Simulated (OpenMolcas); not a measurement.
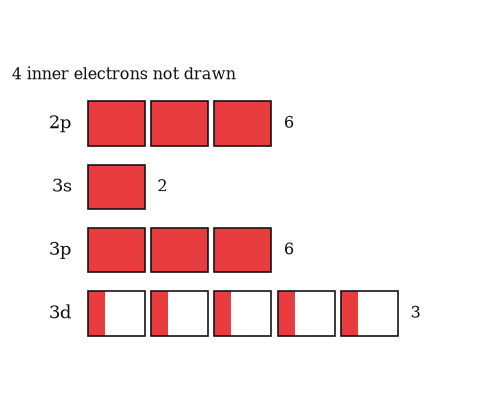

The outer shells of the leading configuration of the lowest level: a box for each of the 2l + 1 orbitals, shaded by the share of the shell that is filled, with the electron count at the right.

## Cr³⁺: multiconfigurational calculation

System: Cr³⁺, among 6 point charges of −1.5 e at 2.09 Å, octahedron (Oh), whose field is part of the energies.
Method: state-averaged CASSCF, active space 3 electrons in the shell 3d, basis ANO-RCC-VDZP, DKH2 scalar Hamiltonian, spin-orbit coupling by RASSI with atomic mean-field integrals (OpenMolcas).

**Input**
```
&GATEWAY
Coord
1

Cr 0.0 0.0 0.0
Basis=ANO-RCC-VDZP
Group=XYZ
NoMove
AngMom=0.0 0.0 0.0
AMFI
XField
3 Angstrom 0
2.090000 0.000000 0.000000 -1.500000
0.000000 2.090000 0.000000 -1.500000
0.000000 0.000000 2.090000 -1.500000
&SEWARD
&RASSCF
FileOrb=start.orb
Symmetry=1
Spin=4
nActEl=3 0 0
Inactive=3 6
Ras2=5 0
CIRoot=10 10 1
SDav=10
CIMx=300
Iter=120 100
PrWF=0.3
OrbListing=Nothing
MaxOrb=0
>>> COPY $Project.JobIph JOB001
&RASSCF
FileOrb=start.orb
Symmetry=1
Spin=2
nActEl=3 0 0
Inactive=3 6
Ras2=5 0
CIRoot=40 40 1
SDav=40
CIMx=300
Iter=120 100
PrWF=0.3
OrbListing=Nothing
MaxOrb=0
>>> COPY $Project.JobIph JOB002
&RASSI
NrOfJobIphs=2 10 40
1 2 3 4 5 6 7 8 9 10
1 2 3 4 5 6 7 8 9 10 11 12 13 14 15 16 17 18 19 20 21 22 23 24 25 26 27
28 29 30 31 32 33 34 35 36 37 38 39 40
IphNames
JOB001
JOB002
EJob
SpinOrbit
DIPRint=1.0
SOCoupling=1000.0
Subsets=2
Property=9
'ANGMOM' 1 'ANGMOM' 2 'ANGMOM' 3 'MLTPL  1' 1 'MLTPL  1' 2 'MLTPL  1' 3
'AMFI' 1 'AMFI' 2 'AMFI' 3
SOProperty=3
'ANGMOM' 1 'ANGMOM' 2 'ANGMOM' 3
```

The file start.orb holds starting orbitals from an earlier step. A driver script formed the levels outside the program, from RASSI's spin-orbit matrix and the active-space energies, averaged over the components of each term or state.

Hardware: 1 thread of Arm Neoverse V1, 24 GiB of memory available, shared host.

Command:
```bash
OMP_NUM_THREADS=1 MOLCAS_MEM=1689 MOLCAS_PROJECT=a pymolcas a.inp > a.log  # once for each step of the input, in one work folder
```

**Output (extracts)**
```
--- SEWARD ---
Basis set label: CR.ANO-RCC...5S4P2D1F.

      Electronic valence basis set:
      ------------------
      Associated Effective Charge  24.000000 au
      Associated Actual Charge     24.000000 au
      Nuclear Model: Point charge

      Shell  nPrim  nBasis  Cartesian Spherical Contaminant
         s      21       5        X
         p      15       4        X
         d      10       2                 X
         f       6       1                 X
                  Relativistic Douglas-Kroll-Hess integrals:
                    - DKH order of Hamiltonian: 2
                    - DKH order of Properties : 0
                  Atomic mean-field integrals
--- RASSCF ---
Wave function specifications:
      -----------------------------

      Number of closed shell electrons          18
      Number of electrons in active shells       3
      Max number of holes in RAS1 space          0
      Max nr of electrons in RAS3 space          0
      Number of inactive orbitals                9
      Number of active orbitals                  5
      Number of secondary orbitals              20
      Spin quantum number                      1.5
      State symmetry                             1
Orbital specifications:
      -----------------------

      Symmetry species                           1   2
                                                ag  au
      Frozen orbitals                            0   0
      Inactive orbitals                          3   6
      Active orbitals                            5   0
      RAS1 orbitals                              0   0
      RAS2 orbitals                              5   0
      RAS3 orbitals                              0   0
      Secondary orbitals                         7  13
      Deleted orbitals                           0   0
      Number of basis functions                 15  19
      Number of CSFs                            10
      Number of root(s) required                10
      Iter CI   SX   CI       RASSCF       Energy    max ROT     max BLB   max BLB  Level Ln srch  Step   QN
          iter iter root      energy       change     param      element    value   shift minimum  type update
 Nr of preliminary CI iterations:   1
      Total energies have been shifted. Add                -1000.00 au
        1   1    6    0   -54.32689799    0.00E+00  -2.28E-01*   4  10 2 -3.80E-01*  0.05   0.00    SX    NO
        2   1    5    0   -54.55022819   -2.23E-01* -5.15E-02    6  12 2  2.16E-01*  0.35   0.00    SX    NO
        3   1    5    0   -54.57142470   -2.12E-02* -2.40E-02    6  12 2 -4.54E-02*  0.24   0.00    SX    NO
        4   1    5    0   -54.57349769   -2.07E-03*  8.01E-03    6  12 2  2.33E-02*  0.28   0.00    SX    NO
        5   1    5    0   -54.57381390   -3.16E-04*  2.39E-03    6  12 2 -7.78E-03*  0.26   0.73    QN   YES
        6   1    3    0   -54.57386587   -5.20E-05* -6.67E-05    3  10 1  1.08E-04*  0.26   1.01    QN   YES
        7   1    3    0   -54.57386590   -3.00E-08* -1.40E-05    3  10 1  3.49E-05   0.26   1.23    QN   YES
        8   1    2    0   -54.57386590   -1.35E-09   2.63E-07    6   9 2 -9.24E-07   0.26   1.01    QN   YES
      Convergence after  8 iterations
        9   1    2    0   -54.57386590   -4.55E-13   2.63E-07    6  12 2 -1.46E-07   0.26   1.01    QN   YES
      Natural orbitals and occupation numbers for root  1
      sym 1:   1.000000   1.000000   1.000000  -0.000000   0.000000
      Natural orbitals and occupation numbers for root  2
      sym 1:   0.861836   1.000000   0.138164   0.138164   0.861836
      Natural orbitals and occupation numbers for root  3
      sym 1:   0.801634   0.198366   1.000000   0.801634   0.198366
::    RASSCF root number  1 Total energy:  -1054.61432792
::    RASSCF root number  2 Total energy:  -1054.60052589
::    RASSCF root number  3 Total energy:  -1054.60052589
::    RASSCF root number  4 Total energy:  -1054.60052589
::    RASSCF root number  5 Total energy:  -1054.58967380
::    RASSCF root number  6 Total energy:  -1054.58967380
::    RASSCF root number  7 Total energy:  -1054.58967380
::    RASSCF root number  8 Total energy:  -1054.51791066
::    RASSCF root number  9 Total energy:  -1054.51791066
::    RASSCF root number 10 Total energy:  -1054.51791066
--- RASSCF ---
Wave function specifications:
      -----------------------------

      Number of closed shell electrons          18
      Number of electrons in active shells       3
      Max number of holes in RAS1 space          0
      Max nr of electrons in RAS3 space          0
      Number of inactive orbitals                9
      Number of active orbitals                  5
      Number of secondary orbitals              20
      Spin quantum number                      0.5
      State symmetry                             1
Orbital specifications:
      -----------------------

      Symmetry species                           1   2
                                                ag  au
      Frozen orbitals                            0   0
      Inactive orbitals                          3   6
      Active orbitals                            5   0
      RAS1 orbitals                              0   0
      RAS2 orbitals                              5   0
      RAS3 orbitals                              0   0
      Secondary orbitals                         7  13
      Deleted orbitals                           0   0
      Number of basis functions                 15  19
      Number of CSFs                            40
      Number of root(s) required                40
      Iter CI   SX   CI       RASSCF       Energy    max ROT     max BLB   max BLB  Level Ln srch  Step   QN
          iter iter root      energy       change     param      element    value   shift minimum  type update
 Nr of preliminary CI iterations:   1
      Total energies have been shifted. Add                -1000.00 au
        1   1    3    0   -54.45832974    0.00E+00   1.23E-02    6  13 1 -9.84E-03*  0.26   0.00    SX    NO
        2   1    5    0   -54.45933867   -1.01E-03*  1.66E-03    6  12 2 -1.44E-02*  0.24   0.00    SX    NO
        3   1    5    0   -54.45942647   -8.78E-05* -1.36E-03    6  12 2  2.82E-03*  0.25   0.00    SX    NO
        4   1    4    0   -54.45943745   -1.10E-05* -3.90E-04    6  12 2 -1.72E-03*  0.24   0.00    SX    NO
        5   1    4    0   -54.45943904   -1.59E-06* -1.35E-04    6  12 2  5.61E-04*  0.24   0.72    QN   YES
        6   1    3    0   -54.45943934   -2.93E-07* -6.08E-06    3  10 1 -1.88E-05   0.24   1.01    QN   YES
        7   1    3    0   -54.45943934   -5.82E-10  -1.29E-06    3  10 1 -4.78E-06   0.24   1.25    QN   YES
      Convergence after  7 iterations
        8   1    3    0   -54.45943934   -2.66E-11  -1.29E-06    5   7 2  3.96E-08   0.24   1.25    QN   YES
      Natural orbitals and occupation numbers for root  1
      sym 1:   0.968867   0.897301   0.130501   0.858090   0.145241
      Natural orbitals and occupation numbers for root  2
      sym 1:   0.847305   0.918871   0.145241   0.958082   0.130501
      Natural orbitals and occupation numbers for root  3
      sym 1:   0.888989   0.788326   0.296924   0.861362   0.164400
::    RASSCF root number  1 Total energy:  -1054.52629291
::    RASSCF root number  2 Total energy:  -1054.52629291
::    RASSCF root number  3 Total energy:  -1054.52411291
::    RASSCF root number  4 Total energy:  -1054.52411291
::    RASSCF root number  5 Total energy:  -1054.52411291
::    RASSCF root number  6 Total energy:  -1054.52107013
::    RASSCF root number  7 Total energy:  -1054.51560281
::    RASSCF root number  8 Total energy:  -1054.51560281
::    RASSCF root number  9 Total energy:  -1054.51560281
::    RASSCF root number 10 Total energy:  -1054.49895265
::    RASSCF root number 11 Total energy:  -1054.49895265
::    RASSCF root number 12 Total energy:  -1054.49895265
::    RASSCF root number 13 Total energy:  -1054.49773834
::    RASSCF root number 14 Total energy:  -1054.49773834
::    RASSCF root number 15 Total energy:  -1054.49773834
::    RASSCF root number 16 Total energy:  -1054.49130078
::    RASSCF root number 17 Total energy:  -1054.49130078
::    RASSCF root number 18 Total energy:  -1054.48667039
::    RASSCF root number 19 Total energy:  -1054.48667039
::    RASSCF root number 20 Total energy:  -1054.48667039
::    RASSCF root number 21 Total energy:  -1054.48421190
::    RASSCF root number 22 Total energy:  -1054.48421190
::    RASSCF root number 23 Total energy:  -1054.48421190
::    RASSCF root number 24 Total energy:  -1054.47711139
::    RASSCF root number 25 Total energy:  -1054.47711139
::    RASSCF root number 26 Total energy:  -1054.47711139
::    RASSCF root number 27 Total energy:  -1054.46961636
::    RASSCF root number 28 Total energy:  -1054.46961636
::    RASSCF root number 29 Total energy:  -1054.41673960
::    RASSCF root number 30 Total energy:  -1054.41463792
--- RASSI ---
SPIN-FREE ENERGIES:
  (Shifted by EMIN (a.u.) =      -1054.6143279206)

 SF State       Relative EMIN(au)   Rel lowest level(eV)    D:o, cm**(-1)      L_eff

     1             0.0000000000        0.0000000000              0.0000         3.0
     2             0.0138020317        0.3755724147           3029.1958         3.0
     3             0.0138020317        0.3755724147           3029.1958         3.0
     4             0.0138020317        0.3755724147           3029.1958         3.0
     5             0.0246541238        0.6708728865           5410.9547         3.0
     6             0.0246541238        0.6708728865           5410.9547         3.0
     7             0.0246541238        0.6708728865           5410.9547         3.0
    11             0.0880350079        2.3955546039          19321.4509         4.0
    12             0.0880350079        2.3955546039          19321.4509         4.0
    13             0.0902150109        2.4548755067          19799.9063         4.1
    14             0.0902150109        2.4548755067          19799.9063         4.1
    15             0.0902150109        2.4548755067          19799.9063         4.1
    16             0.0932577904        2.5376737552          20467.7192         4.0
     8             0.0964172586        2.6236472640          21161.1423         1.0
     9             0.0964172586        2.6236472640          21161.1423         1.0
    10             0.0964172586        2.6236472640          21161.1423         1.0
    17             0.0987251085        2.6864470604          21667.6568         3.9
    18             0.0987251085        2.6864470604          21667.6568         3.9
    19             0.0987251085        2.6864470604          21667.6568         3.9
    20             0.1153752743        3.1395211528          25321.9458         3.8
    21             0.1153752743        3.1395211528          25321.9458         3.8
    22             0.1153752743        3.1395211528          25321.9458         3.8
    23             0.1165895786        3.1725640564          25588.4548         4.5
    24             0.1165895786        3.1725640564          25588.4548         4.5
    25             0.1165895786        3.1725640564          25588.4548         4.5
    26             0.1230271366        3.3477389331          27001.3355         4.2
    27             0.1230271366        3.3477389331          27001.3355         4.2
    28             0.1276575258        3.4737382411          28017.5884         4.0
    29             0.1276575258        3.4737382411          28017.5884         4.0
    30             0.1276575258        3.4737382411          28017.5884         4.0
    31             0.1301160207        3.5406372950          28557.1657         4.3
    32             0.1301160207        3.5406372950          28557.1657         4.3
    33             0.1301160207        3.5406372950          28557.1657         4.3
    34             0.1372165298        3.7338519927          30115.5473         2.9
    35             0.1372165298        3.7338519927          30115.5473         2.9
    36             0.1372165298        3.7338519927          30115.5473         2.9
    37             0.1447115631        3.9378022368          31760.5170         3.3
    38             0.1447115631        3.9378022368          31760.5170         3.3
    39             0.1975883236        5.3766521918          43365.6245         3.0
    40             0.1996900007        5.4338417397          43826.8893         3.0
Eigenvalues of complex Hamiltonian:
   -----------------------------------
  (Shifted by EMIN (a.u.) =      -1054.6143279206)

 SO State       Relative EMIN(au)   Rel lowest level(eV)    D:o, cm**(-1)     J-value

     1            -0.0002687171        0.0000000000              0.0000         2.6
     2            -0.0002687171        0.0000000000              0.0000         2.6
     3            -0.0002687171        0.0000000000              0.0000         2.6
     4            -0.0002687171        0.0000000000              0.0000         2.6
     5             0.0131634250        0.3655072072           2948.0144         2.5
     6             0.0131634250        0.3655072072           2948.0144         2.5
     7             0.0135237712        0.3753127259           3027.1013         2.7
     8             0.0135237712        0.3753127259           3027.1013         2.6
     9             0.0135237712        0.3753127259           3027.1013         2.5
    10             0.0135237712        0.3753127259           3027.1013         2.7
    11             0.0138206048        0.3833899818           3092.2487         2.9
    12             0.0138206048        0.3833899818           3092.2487         2.6
    13             0.0138206048        0.3833899818           3092.2487         2.6
    14             0.0138206048        0.3833899818           3092.2487         2.8
    15             0.0140671679        0.3900993040           3146.3631         2.9
    16             0.0140671679        0.3900993040           3146.3631         2.9
    17             0.0236644135        0.6512536603           5252.7150         2.3
    18             0.0236644135        0.6512536603           5252.7150         2.3
    19             0.0239262817        0.6583794575           5310.1884         2.7
    20             0.0239262817        0.6583794575           5310.1884         2.7
    21             0.0239262817        0.6583794575           5310.1884         2.5
    22             0.0239262817        0.6583794575           5310.1884         2.5
    23             0.0254476789        0.6997787846           5644.0965         2.7
    24             0.0254476789        0.6997787846           5644.0965         2.7
    25             0.0254476789        0.6997787846           5644.0965         3.7
    26             0.0254476789        0.6997787846           5644.0965         3.7
    27             0.0263274081        0.7237174348           5837.1748         3.5
    28             0.0263274081        0.7237174348           5837.1748         3.5
    29             0.0876599729        2.3926615470          19298.1168         2.8
    30             0.0876599729        2.3926615470          19298.1168         2.8
    31             0.0876599729        2.3926615470          19298.1168         3.3
    32             0.0876599729        2.3926615470          19298.1168         3.3
    33             0.0900896541        2.4587765384          19831.3702         2.9
    34             0.0900896541        2.4587765384          19831.3702         2.9
    35             0.0902163010        2.4622227773          19859.1660         3.7
    36             0.0902163010        2.4622227773          19859.1660         3.2
    37             0.0902163010        2.4622227773          19859.1660         3.3
    38             0.0902163010        2.4622227773          19859.1660         3.8
    39             0.0937645613        2.5587758597          20637.9191         3.5
    40             0.0937645613        2.5587758597          20637.9191         3.5
    41             0.0952000821        2.5978383712          20952.9795         0.5
Weights of the five most important spin-orbit-free states for each spin-orbit state.

 SO State  Total energy (au)           Spin-free states, spin, and weights
 -------------------------------------------------------------------------------------------------------
    1        -0.000269       1 1.5  0.9831    4 1.5  0.0072    2 1.5  0.0070    3 1.5  0.0023   17 0.5  0.0001
    2        -0.000269       1 1.5  0.9831    3 1.5  0.0084    2 1.5  0.0046    4 1.5  0.0035   19 0.5  0.0001
    3        -0.000269       1 1.5  0.9831    3 1.5  0.0080    4 1.5  0.0048    2 1.5  0.0036   19 0.5  0.0001
    4        -0.000269       1 1.5  0.9831    2 1.5  0.0068    4 1.5  0.0064    3 1.5  0.0033   17 0.5  0.0001
    5         0.013163       2 1.5  0.3315    4 1.5  0.3315    3 1.5  0.3315    7 1.5  0.0018    5 1.5  0.0018
    6         0.013163       4 1.5  0.3315    2 1.5  0.3315    3 1.5  0.3315    5 1.5  0.0018    6 1.5  0.0018
    7         0.013524       4 1.5  0.3646    2 1.5  0.3197    3 1.5  0.2743    1 1.5  0.0136    6 1.5  0.0125
    8         0.013524       2 1.5  0.4309    4 1.5  0.3227    3 1.5  0.2051    5 1.5  0.0140    1 1.5  0.0136
    9         0.013524       3 1.5  0.3766    2 1.5  0.2940    4 1.5  0.2881    5 1.5  0.0156    1 1.5  0.0136
   10         0.013524       3 1.5  0.4223    4 1.5  0.3028    2 1.5  0.2336    7 1.5  0.0141    1 1.5  0.0136
   11         0.013821       4 1.5  0.3362    3 1.5  0.3251    2 1.5  0.3164    6 1.5  0.0089    5 1.5  0.0053
   12         0.013821       3 1.5  0.3327    2 1.5  0.3265    4 1.5  0.3185    6 1.5  0.0084    5 1.5  0.0067
```

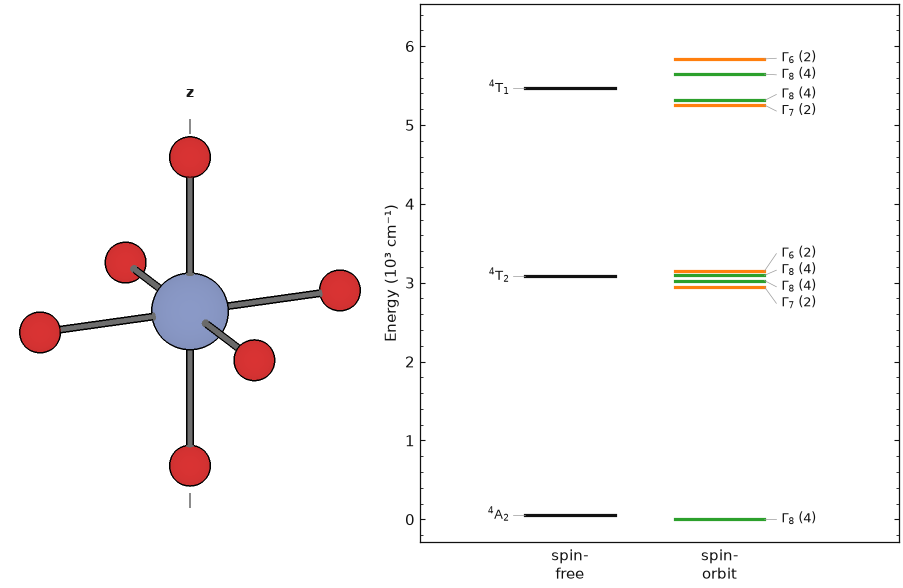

Cr³⁺ (3d³) among 6 point charges of −1.5 e at 2.09 Å, arranged as: octahedron (Oh), with its levels. Labels give the representation in O, Td, D4 or D3 as the site allows (double group for half-integer spin) where it could be assigned and, in brackets, the degeneracy; spin-free states, where drawn, share the zero of the spin-orbit levels. The ground level is Γ₈, 4-fold degenerate, 100 % from states of spin multiplicity 4. The next level lies at 2,950 cm⁻¹ (Γ₇). The lowest spin-free state is ⁴A₂, from the free-ion F term; of the same spin there follow at 3,030 cm⁻¹ (⁴T₂) and 5,410 cm⁻¹ (⁴T₁) above it.

**Summary**

```tsv
quantity	value
outcome	converged
energy of the lowest spin-free term	−1054.61433 hartree
energy of the lowest spin-orbit level	−1054.61460 hartree
largest spread among components of a term	0.0 cm⁻¹
wall time	9.8 s
```

**Remarks**

Without dynamic correlation the splittings between terms come out too large, often by 20 to 50 %. To bear in mind: point charges lack covalency, field too small at true ligand charges.
